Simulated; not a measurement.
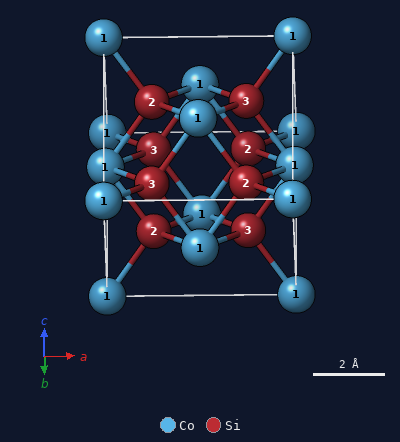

*The structure as given in the input (ball-and-stick view of the cell 4 times as large as that of the calculation, set on its symmetry axes, seen at an oblique angle; atoms are numbered from 1 in the order of the input).*

Single-point calculation of CoSi2

CoSi2 (3 atoms in the cell), computed with DFT, revPBE, plane waves, PAW, Ueff = 6 eV on Co d, no spin polarisation.

The structure derives from a Materials Project entry. Figures and captions count atoms from 1; the log counts them from 0 in places.

**Input file**
```yaml
crystal:
  lattice:
    - [0.0, 2.6797904853, 2.6797904853]
    - [2.6797904853, 0.0, 2.6797904853]
    - [2.6797904853, 2.6797904853, 0.0]
  atoms:
    - { symbol: Co, position: [0.0, 0.0, 0.0] }
    - { symbol: Si, position: [0.75, 0.75, 0.75] }
    - { symbol: Si, position: [0.25, 0.25, 0.25] }
basis:
  ecutwfc: 420
kpoints:
  mp_grid: { grid: [14, 14, 14] }
hamiltonian:
  xc: revpbe
  hubbard: { sites: [{ species: Co, l: d, u_eff: 6.0 }], double_counting: amf }
scf:
  occupations: { method: gaussian, width: 0.1 }
output:
  forces: true
  eigenvalues: true
  stress: true
```

Hardware: 4 threads of Arm Neoverse V2, 128 GiB of memory available, shared host.

Launched with:
```bash
dft run input.yaml --threads 4 --pin off --max-ram 8192MiB --backend cpu --events-out ev --progress --plain --runs-dir out
```

**Output**
```
Co: projections on atomic orbitals take those of the free atom [Ne] 3s2 3p6 3d7 4s2, of charge +0.00 (hamiltonian.pseudopotentials.projection_atoms); the dataset's partial waves leave at most 1.4e-6 of an orbital's norm unspanned inside its sphere
Si: projections on atomic orbitals take those of the free atom [Ne] 3s2 3p2, of charge +0.00 (hamiltonian.pseudopotentials.projection_atoms); the dataset's partial waves leave at most 6.1e-8 of an orbital's norm unspanned inside its sphere
Engine: dft, aarch64-unknown-linux-gnu
Pseudopotentials: kind: paw
Pseudopotential: Co, paw, valence charge 17, recommended cutoff 420 eV (normal), Co.paw
Pseudopotential: Si, paw, valence charge 4, recommended cutoff 420 eV (normal), Si.paw
Functional definition: revPBE
  parameter kappa = 1.245
  parameter beta = 0.06672455060314922
  exchange = pbe_x(kappa = kappa, mu = beta*pi^2/3)
  correlation = pbe_c(beta = beta)
Crystal: 3 atoms, lattice volume = 38.489 Å³
Basis set: ecut = 420 eV, 749 PW (Γ), exchange–correlation on 54×54×54 points (8 copies of the dense FFT grid, shifted against one another)
Bands: 17, of which v1, the nominal top of the filled ones, is band 13 counted from 1 (12 counted from 0)
Symmetry: 48 space group operations
Space group: Fm-3m (ITA 225), of the structure as read, at distance tolerance 3.4e-5 Å
k-points: 104 of 2744
Non-local potential: Co, projectors of the file, l = 0: 3, l = 1: 2, l = 2: 3, l = 3: 1
Non-local potential: Si, projectors of the file, l = 0: 2, l = 1: 2, l = 2: 2
PAW form: soft (Blöchl's): semilocal exchange-correlation on the pseudo side does not see the compensation charge
PAW frozen core: Co, regenerated for the run's functional, and the local potential with it (the file was generated under x = pbe(κ = 0.804, μ = 0.2195149727645171), c = pbe(β = 0.06672455060314922))
PAW frozen core: Si, regenerated for the run's functional, and the local potential with it (the file was generated under x = pbe(κ = 0.804, μ = 0.2195149727645171), c = pbe(β = 0.06672455060314922))
PAW one-centre angular grid: Co, 590 points (default); XC on 64 Gauss nodes
PAW one-centre angular grid: Si, 110 points (default); XC on 64 Gauss nodes
Initial density: superposition of atomic densities (chi_scale 0.1, normalization cell, long waves kept (reshape's long-wave potential 0.00 eV rms))
Initial wavefunctions: pseudopotential atomic-orbital guess
Functional: x = revpbe(κ = 1.245, μ = 0.2195149727645171), c = pbe(β = 0.06672455060314922)
SCF iter   1: F=—  HF=-6408.324986 eV  |F-HF|=—  |Δ(HF+E_count)|=         —  Δρ=1.43e-1  dr2=8.86e0  ethr=3.10e-3  ⟨swp⟩=5.4  Hψ=8936  notcnv=0
preconditioner: auto → Kerker (q_TF=auto, 2.539 Å⁻¹)  [metal: Δε(μ)=0.017 eV  Ē_g=8.733 eV  σ=0.100 eV  W_gap=0.09  n_scr=14 (ndim 8)  ℏωp=24.7 eV  f_vac=0.000  D(μ)=1.23/eV (n_scr^D=14)]
SCF iter   2: F=—  HF=-6408.539190 eV  |F-HF|=—  |Δ(HF+E_count)|=   2.14e-1  Δρ=2.29e-1  dr2=1.08e1  ethr=3.10e-3  ⟨swp⟩=3.0  Hψ=4747  notcnv=0  defer=44
SCF iter   3: F=—  HF=-6407.320616 eV  |F-HF|=—  |Δ(HF+E_count)|=    1.22e0  Δρ=4.28e-2  dr2=6.69e-1  ethr=3.10e-3  ⟨swp⟩=2.2  Hψ=4365  notcnv=0  defer=32
SCF iter   4: F=—  HF=-6407.137422 eV  |F-HF|=—  |Δ(HF+E_count)|=   1.83e-1  Δρ=2.87e-2  dr2=2.16e-1  ethr=2.68e-3  ⟨swp⟩=2.9  Hψ=4153  notcnv=0  defer=37
SCF iter   5: F=—  HF=-6407.138913 eV  |F-HF|=—  |Δ(HF+E_count)|=   1.49e-3  Δρ=1.14e-2  dr2=2.59e-2  ethr=8.64e-4  ⟨swp⟩=1.7  Hψ=1960  notcnv=0  defer=36
SCF iter   6: F=—  HF=-6407.130556 eV  |F-HF|=—  |Δ(HF+E_count)|=   8.36e-3  Δρ=5.80e-3  dr2=9.39e-3  ethr=1.03e-4  ⟨swp⟩=2.0  Hψ=3530  notcnv=0  defer=36
SCF iter   7: F=—  HF=-6407.131100 eV  |F-HF|=—  |Δ(HF+E_count)|=   5.44e-4  Δρ=8.92e-4  dr2=2.43e-4  ethr=3.76e-5  ⟨swp⟩=2.2  Hψ=2689  notcnv=0  defer=36
SCF iter   8: F=—  HF=-6407.131259 eV  |F-HF|=—  |Δ(HF+E_count)|=   1.59e-4  Δρ=7.16e-4  dr2=1.23e-4  ethr=9.73e-7  ⟨swp⟩=2.3  Hψ=2754  notcnv=0  defer=35
SCF iter   9: F=—  HF=-6407.131276 eV  |F-HF|=—  |Δ(HF+E_count)|=   1.76e-5  Δρ=4.54e-5  dr2=4.45e-7  ethr=4.91e-7  ⟨swp⟩=2.6  Hψ=2594  notcnv=0  defer=35
SCF iter  10: F=—  HF=-6407.131271 eV  |F-HF|=—  |Δ(HF+E_count)|=   4.66e-6  Δρ=1.64e-5  dr2=4.43e-8  ethr=4.00e-10  ⟨swp⟩=7.2  Hψ=8466  notcnv=0
SCF iter  11: F=-6407.131272 eV  HF=-6407.131272 eV  |F-HF|=1.33e-8  |Δ(HF+E_count)|=   4.15e-8  Δρ=8.57e-6  dr2=1.56e-8  ethr=1.77e-10  ⟨swp⟩=2.4  Hψ=6095  notcnv=0
SCF 1 converged in 11 iterations: F = -6407.131272 eV  dr2 = 1.56e-8
  greatest PAW one-centre occupation: 1.000 electrons in one spin orbital (limit 2), on the Co atom at site 0 (counted from 0), in its partial waves of l = 0
```

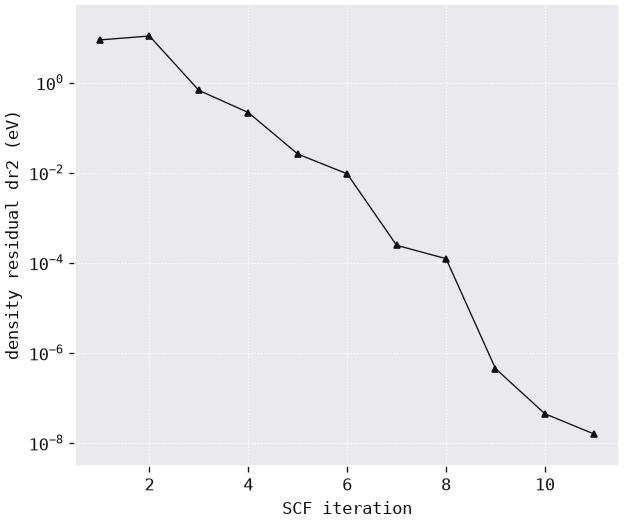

*Convergence of the self-consistent field: density residual dr2 against the SCF iteration.*

The residual falls almost steadily, with no more than small rises.

```
SCF converged after 11 iterations
Free energy (F): -6407.131272 eV
Harris-Foulkes:  -6407.131272 eV  (|F-HF|=1.33e-8)
Internal energy: -6407.126874 eV  (E = F + TS)
E sigma→0 (E₀):  -6407.129073 eV
Entropy (-TS):   -0.004398 eV (-1.466 meV/atom)
Fermi energy:    12.892999 eV
--- Per-component energies (eV) ---
  E_band       = -284.530527
  E_kinetic    = 547.179516
  E_local      = -4095.995896  (includes V_loc(G=0)·N_el)
  E_nonlocal   = 499.688939
  E_hartree    = 1782.275889
  E_xc         = -274.292776
  E_vxc        = -305.034435  (∫ρ·V_xc dr)
  E_hubbard    = -0.200933  (on-site DFT+U / exact-exchange correction)
  E_vhub       = -0.401856  (the Hubbard potential's part of the band-sum identity)
  E_paw        = -2548.773540  (= ΣΔE_a)
  E_vpaw       = -494.529076  (= ΣTr[D̂ρ^β])
  E_aug_tail   = 0.000168  (compensation charges beyond the density's cutoff)
  E_ewald      = -2316.937355
  E_core_change = -0.070885  (= ΣΔE_core)
  E_smearing   = -0.004398  (= −TS)
  E_closure    = -0.000000  (closes the sum)
  Σ components = -6407.131272   (vs F -6407.131272, Δ=0.00e0)
DFT+U double counting: amf (around mean field; hamiltonian.hubbard.double_counting)
--- Forces (eV/Å), atoms counted from 1 ---
  atom   1  Co    -0.00000000    -0.00000000    -0.00000000
  atom   2  Si     0.00000000     0.00000000     0.00000000
  atom   3  Si     0.00000000     0.00000000     0.00000000
  max |Σ_I F_I| component: 2.78e-17 eV/Å
--- Stress (GPa, compression-positive) ---
        4.007956       0.000000       0.000000
       -0.000000       4.007956       0.000000
        0.000000      -0.000000       4.007956
  P = ⅓ Tr σ = 4.0080 GPa (40.080 kbar)
--- Band table (eV; the first three rows and the last of 104) ---
  k-point 0: bands = ["-81.9879", "-45.2445", "-45.2445", "-45.2445", "-0.1904", "9.0612", "9.0612", "9.0612", "10.4205", "10.4205", "13.7628", "16.3424", "16.3424", "16.3424", "16.5022", "16.5022", "16.5022"]
  k-point 1: bands = ["-81.9879", "-45.2446", "-45.2445", "-45.2445", "-0.1129", "8.8498", "9.0885", "9.0885", "10.4019", "10.4019", "13.8667", "15.1764", "15.7838", "15.7838", "17.0843", "17.0843", "17.7215"]
  k-point 2: bands = ["-81.9879", "-45.2450", "-45.2446", "-45.2446", "0.1189", "8.2796", "9.1614", "9.1614", "10.3633", "10.3633", "13.5805", "14.6770", "15.1632", "15.1632", "17.3734", "17.3734", "18.1238"]
  k-point 103: bands = ["-81.9879", "-45.2463", "-45.2460", "-45.2454", "4.6112", "5.1390", "6.5396", "7.1908", "10.6833", "10.8812", "11.0267", "11.3190", "11.7088", "16.1135", "17.2864", "18.2099", "20.1199"]
Occupation matrices written to [file]
```

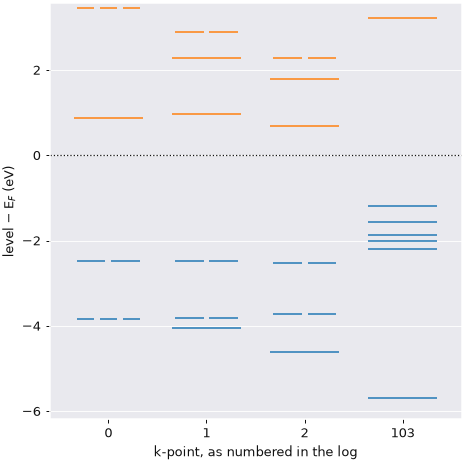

*Kohn–Sham levels near the Fermi level (dotted) at the few k-points that the log prints; levels within 0.02 eV of each other stand side by side.*

The system is metallic on the full mesh.

**Results in brief**

| quantity | value |
| --- | --- |
| outcome | converged |
| space group (tolerance 0.01 Å) | Fm-3m (225) |
| electrons treated | 25 |
| free energy | −6407.1313 eV |
| Fermi energy | 12.893 eV |
| gap on the k-point mesh | none (metallic) |
| pressure | 4.01 GPa |
| largest force (length of the vector) | under 0.001 eV/Å |
| wall time | 4.3 s (CPU time 7.9 s) |
| peak memory | 0.39 GiB |

**Remarks**

Settings chosen away from the usual ones: hamiltonian.xc set to revpbe (from pbe); hamiltonian.hubbard set to {"sites": [{"species": "Co", "l": "d", "u_eff": 6.0}], "double_counting": "amf"}. The run has no spin polarisation, so a magnetic state may lie lower.
